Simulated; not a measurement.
# AsO₂ seen along its three axes

AsO₂ (space group Pnma, No. 62); a = 8.652 Å, b = 5.264 Å and c = 7.274 Å. The picture shows the structure after relaxing cell and atoms with PBEsol.

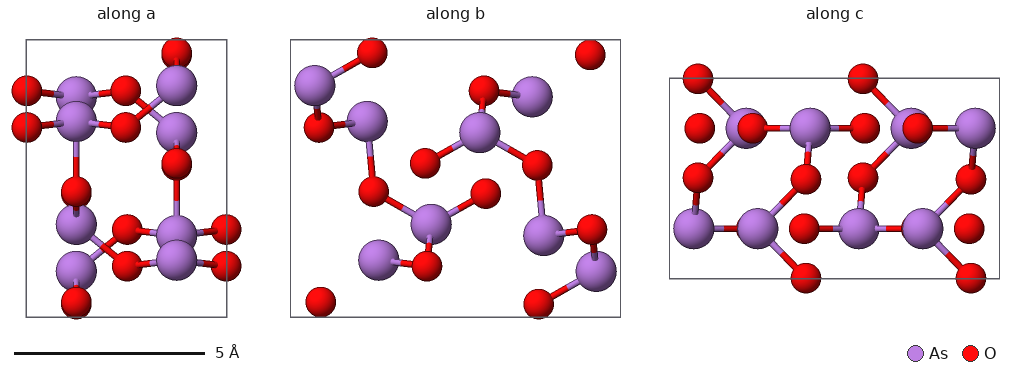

All three outlines are rectangles: b and c (5.26 by 7.27 Å) down a, a and c (8.65 by 7.27 Å) down b and a and b (8.65 by 5.26 Å) down c.

The run says nothing on whether this crystal structure is the stable one.

Cost of the run (cell relaxation, PBEsol, AsO2, 24 atoms, k-mesh 3×5×4, cutoff 420 eV): 2.5 min of wall time on 4 threads of Arm Neoverse N1, shared host.
